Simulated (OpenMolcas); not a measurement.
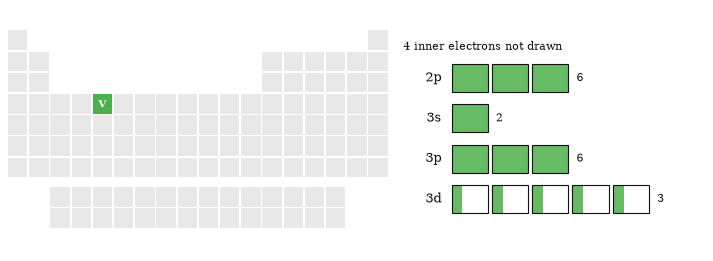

Fig. 1: Left, the place of vanadium in the periodic table; right, the outer shells of the leading configuration of the lowest level: a box for each of the 2l + 1 orbitals, shaded by the share of the shell that is filled, with the electron count at the right.

Multiconfigurational calculation: V²⁺ (part 1 of 2)

- system: V²⁺, among 3 point charges of −2.4 e at 1.73 Å, trigonal planar (D3h), whose field is part of the energies.
- method: state-averaged CASSCF, active space 3 electrons in the shell 3d, basis ANO-RCC-VTZP, DKH2 scalar Hamiltonian, spin-orbit coupling by RASSI with atomic mean-field integrals (OpenMolcas)

## Input file
```
&GATEWAY
Coord
1

V 0.0 0.0 0.0
Basis=ANO-RCC-VTZP
Group=NoSym
NoMove
AngMom=0.0 0.0 0.0
AMFI
XField
3 Angstrom 0
1.730000 0.000000 0.000000 -2.400000
-0.865000 1.498224 0.000000 -2.400000
-0.865000 -1.498224 0.000000 -2.400000
&SEWARD
&RASSCF
FileOrb=start.orb
Symmetry=1
Spin=4
nActEl=3 0 0
Inactive=9
Ras2=5
CIRoot=10 10 1
SDav=10
CIMx=300
Iter=120 100
PrWF=0.3
OrbListing=Nothing
MaxOrb=0
SupSym
1
15 10 11 12 13 14 27 28 29 30 31 32 33 34 35 36
>>> COPY $Project.JobIph JOB001
&RASSCF
FileOrb=start.orb
Symmetry=1
Spin=2
nActEl=3 0 0
Inactive=9
Ras2=5
CIRoot=40 40 1
SDav=40
CIMx=300
Iter=120 100
PrWF=0.3
OrbListing=Nothing
MaxOrb=0
SupSym
1
15 10 11 12 13 14 27 28 29 30 31 32 33 34 35 36
LevShft=1.5
>>> COPY $Project.JobIph JOB002
&RASSI
NrOfJobIphs=2 10 40
1 2 3 4 5 6 7 8 9 10
1 2 3 4 5 6 7 8 9 10 11 12 13 14 15 16 17 18 19 20 21 22 23 24 25 26 27
28 29 30 31 32 33 34 35 36 37 38 39 40
IphNames
JOB001
JOB002
EJob
SpinOrbit
DIPRint=1.0
SOCoupling=1000.0
Subsets=2
Property=9
'ANGMOM' 1 'ANGMOM' 2 'ANGMOM' 3 'MLTPL  1' 1 'MLTPL  1' 2 'MLTPL  1' 3
'AMFI' 1 'AMFI' 2 'AMFI' 3
SOProperty=3
'ANGMOM' 1 'ANGMOM' 2 'ANGMOM' 3
```

The file start.orb holds starting orbitals from an earlier step. A driver script formed the levels outside the program, from RASSI's spin-orbit matrix and the active-space energies, averaged over the components of each term or state.

Command:
```bash
OMP_NUM_THREADS=1 MOLCAS_MEM=1689 MOLCAS_PROJECT=a pymolcas a.inp > a.log  # once for each step of the input, in one work folder
```

## The program's output (extracts)
```
--- SEWARD ---
Basis set label: V.ANO-RCC...6S5P3D2F1G.

      Electronic valence basis set:
      ------------------
      Associated Effective Charge  23.000000 au
      Associated Actual Charge     23.000000 au
      Nuclear Model: Point charge

      Shell  nPrim  nBasis  Cartesian Spherical Contaminant
         s      21       6        X
         p      15       5        X
         d      10       3                 X
         f       6       2                 X
         g       4       1                 X
                  Relativistic Douglas-Kroll-Hess integrals:
                    - DKH order of Hamiltonian: 2
                    - DKH order of Properties : 0
                  Atomic mean-field integrals
--- RASSCF ---
Wave function specifications:
      -----------------------------

      Number of closed shell electrons          18
      Number of electrons in active shells       3
      Max number of holes in RAS1 space          0
      Max nr of electrons in RAS3 space          0
      Number of inactive orbitals                9
      Number of active orbitals                  5
      Number of secondary orbitals              45
      Spin quantum number                      1.5
      State symmetry                             1
Orbital specifications:
      -----------------------

      Symmetry species                           1
                                                 a
      Frozen orbitals                            0
      Inactive orbitals                          9
      Active orbitals                            5
      RAS1 orbitals                              0
      RAS2 orbitals                              5
      RAS3 orbitals                              0
      Secondary orbitals                        45
      Deleted orbitals                           0
      Number of basis functions                 59
      Number of CSFs                            10
      Number of root(s) required                10
      Iter CI   SX   CI       RASSCF       Energy    max ROT     max BLB   max BLB  Level Ln srch  Step   QN
          iter iter root      energy       change     param      element    value   shift minimum  type update
 Nr of preliminary CI iterations:   1
        1   1   17    0  -951.79786249    0.00E+00  -2.35E-01*   7  21 1 -1.58E-01*  0.05   0.00    SX    NO
        2   1   18    0  -951.84312546   -4.53E-02* -4.13E-01*   9  23 1  9.18E-02*  0.09   0.00    SX    NO
        3   1   15    0  -951.76224111    8.09E-02* -3.99E-01*   9  23 1 -1.74E-01*  0.00   0.00    SX    NO
        4   1   18    0  -951.82241437   -6.02E-02*  3.83E-01*   9  23 1  1.97E-01*  0.12   0.00    SX    NO
        5   1   15    0  -951.75171166    7.07E-02* -1.07E-01*   9  23 1 -2.12E-01*  0.00   0.34    LS   YES
        6   1   15    0  -951.81447463   -6.28E-02* -1.66E-01*   9  23 1 -9.53E-02*  0.00   2.30    QN   YES
        7   1   17    0  -951.84950649   -3.50E-02*  1.27E-01*  12  29 1  1.41E-02*  0.00   1.25    QN   YES
        8   1   18    0  -951.84745197    2.05E-03* -5.68E-01*   9  23 1  2.66E-02*  0.08   1.25    QN   YES
        9   1   15    0  -951.75930389    8.81E-02* -4.17E-01*   9  23 1 -1.56E-01*  0.00   0.00    SX    NO
       10   1   18    0  -951.81972244   -6.04E-02*  1.55E-01*   9  23 1  1.90E-01*  0.15   0.67    QN   YES
       11   1   18    0  -951.84501085   -2.53E-02*  1.72E-01*   9  23 1  7.95E-02*  0.03   1.25    QN   YES
        ...
      105   1   18    0  -951.85125615   -9.50E-07* -8.79E-04   14  35 1 -2.86E-04*  0.13   1.74    QN   YES
      106   1   16    0  -951.85125661   -4.66E-07* -1.90E-04    9  40 1  7.51E-05   0.13   1.05    QN   YES
      107   1   14    0  -951.85125663   -2.23E-08* -1.07E-04   12  35 1 -1.75E-05   0.13   0.91    QN   YES
      108   1   10    0  -951.85125664   -2.75E-09  -1.64E-05   10  32 1 -2.83E-06   0.13   0.97    QN   YES
      Convergence after108 iterations
      109   1   10    0  -951.85125664   -8.17E-11  -1.64E-05   13  34 1 -7.75E-07   0.13   0.97    QN   YES
      Natural orbitals and occupation numbers for root  1
      sym 1:   0.014246   0.985754   1.000000   0.985754   0.014246
      Natural orbitals and occupation numbers for root  2
      sym 1:   1.000000   1.000000   0.000000   1.000000   0.000000
      Natural orbitals and occupation numbers for root  3
      sym 1:   0.000000   1.000000   1.000000   0.000000   1.000000
::    RASSCF root number  1 Total energy:   -951.94437362
::    RASSCF root number  2 Total energy:   -951.89530509
::    RASSCF root number  3 Total energy:   -951.89530504
::    RASSCF root number  4 Total energy:   -951.89327322
::    RASSCF root number  5 Total energy:   -951.89327322
::    RASSCF root number  6 Total energy:   -951.87638455
::    RASSCF root number  7 Total energy:   -951.87638454
::    RASSCF root number  8 Total energy:   -951.75384600
::    RASSCF root number  9 Total energy:   -951.74221056
::    RASSCF root number 10 Total energy:   -951.74221053
--- RASSCF ---
Wave function specifications:
      -----------------------------

      Number of closed shell electrons          18
      Number of electrons in active shells       3
      Max number of holes in RAS1 space          0
      Max nr of electrons in RAS3 space          0
      Number of inactive orbitals                9
      Number of active orbitals                  5
      Number of secondary orbitals              45
      Spin quantum number                      0.5
      State symmetry                             1
Orbital specifications:
      -----------------------

      Symmetry species                           1
                                                 a
      Frozen orbitals                            0
      Inactive orbitals                          9
      Active orbitals                            5
      RAS1 orbitals                              0
      RAS2 orbitals                              5
      RAS3 orbitals                              0
      Secondary orbitals                        45
      Deleted orbitals                           0
      Number of basis functions                 59
      Number of CSFs                            40
      Number of root(s) required                40
      Iter CI   SX   CI       RASSCF       Energy    max ROT     max BLB   max BLB  Level Ln srch  Step   QN
          iter iter root      energy       change     param      element    value   shift minimum  type update
 Nr of preliminary CI iterations:   1
        1   1    8    0  -951.76336570    0.00E+00  -1.16E-02   10  27 1  9.52E-03*  1.00   0.00    SX    NO
        2   1    9    0  -951.76440398   -1.04E-03*  6.75E-03    7  23 1 -9.40E-03*  0.98   0.00    SX    NO
        3   1    9    0  -951.76477135   -3.67E-04*  5.00E-03    7  23 1 -4.56E-03*  0.98   0.00    SX    NO
        4   1    8    0  -951.76494191   -1.71E-04*  3.59E-03    7  23 1 -3.12E-03*  0.97   0.00    SX    NO
        5   1    8    0  -951.76502529   -8.34E-05* -5.25E-03    7  23 1 -2.06E-03*  0.97   2.50    LS   YES
        6   1    7    0  -951.76509446   -6.92E-05* -3.06E-03   12  29 1 -6.83E-04*  0.97   1.59    LS   YES
        7   1    7    0  -951.76510560   -1.11E-05* -4.27E-04    6  17 1 -5.03E-04*  0.97   1.01    QN   YES
        8   1    7    0  -951.76510713   -1.53E-06* -4.55E-04    6  17 1 -2.29E-04*  0.97   2.07    LS   YES
        9   1    7    0  -951.76510769   -5.56E-07*  2.00E-04   10  32 1 -1.55E-04*  0.97   1.00    QN   YES
       10   1    7    0  -951.76510794   -2.48E-07* -3.00E-04   10  32 1 -1.09E-04*  0.97   2.50    LS   YES
       11   1    6    0  -951.76510815   -2.11E-07*  1.78E-04    6  17 1  1.07E-04*  0.97   1.60    LS   YES
       12   1    7    0  -951.76510818   -3.41E-08*  1.36E-04    7  23 1 -1.38E-04*  0.97   1.00    QN   YES
       13   1    6    0  -951.76510822   -3.59E-08* -4.10E-05    7  26 1 -4.47E-05   0.97   1.25    QN   YES
       14   1    5    0  -951.76510822   -5.92E-09  -3.61E-05    6  17 1 -1.56E-05   0.97   1.49    QN   YES
      Convergence after 14 iterations
       15   1    5    0  -951.76510823   -2.36E-09  -3.61E-05    9  18 1 -1.24E-05   0.97   1.49    QN   YES
      Natural orbitals and occupation numbers for root  1
      sym 1:   0.088295   0.987906   0.018864   1.885426   0.019509
      Natural orbitals and occupation numbers for root  2
      sym 1:   0.018864   1.885426   0.088295   0.987906   0.019509
      Natural orbitals and occupation numbers for root  3
      sym 1:   0.021634   0.993476   0.993476   0.969780   0.021634
::    RASSCF root number  1 Total energy:   -951.89624546
::    RASSCF root number  2 Total energy:   -951.89624545
::    RASSCF root number  3 Total energy:   -951.89306889
::    RASSCF root number  4 Total energy:   -951.88964727
::    RASSCF root number  5 Total energy:   -951.88964727
::    RASSCF root number  6 Total energy:   -951.87811392
::    RASSCF root number  7 Total energy:   -951.86765951
::    RASSCF root number  8 Total energy:   -951.86765951
::    RASSCF root number  9 Total energy:   -951.83898175
::    RASSCF root number 10 Total energy:   -951.83898175
::    RASSCF root number 11 Total energy:   -951.83164582
::    RASSCF root number 12 Total energy:   -951.83164581
::    RASSCF root number 13 Total energy:   -951.82773569
::    RASSCF root number 14 Total energy:   -951.82773569
::    RASSCF root number 15 Total energy:   -951.82655189
::    RASSCF root number 16 Total energy:   -951.82655189
::    RASSCF root number 17 Total energy:   -951.81614859
::    RASSCF root number 18 Total energy:   -951.80547921
::    RASSCF root number 19 Total energy:   -951.80547921
::    RASSCF root number 20 Total energy:   -951.79864778
::    RASSCF root number 21 Total energy:   -951.79864778
::    RASSCF root number 22 Total energy:   -951.79274590
::    RASSCF root number 23 Total energy:   -951.78606237
::    RASSCF root number 24 Total energy:   -951.78606237
::    RASSCF root number 25 Total energy:   -951.76589148
::    RASSCF root number 26 Total energy:   -951.76589147
::    RASSCF root number 27 Total energy:   -951.70059842
::    RASSCF root number 28 Total energy:   -951.70059842
::    RASSCF root number 29 Total energy:   -951.69054198
::    RASSCF root number 30 Total energy:   -951.69054198
```

(Continued in part 2.) Outcome of the run: converged.

Run time: the OpenMolcas run behind this needed 55 s of wall time on one thread of Arm Neoverse V1. The host was shared with other jobs.
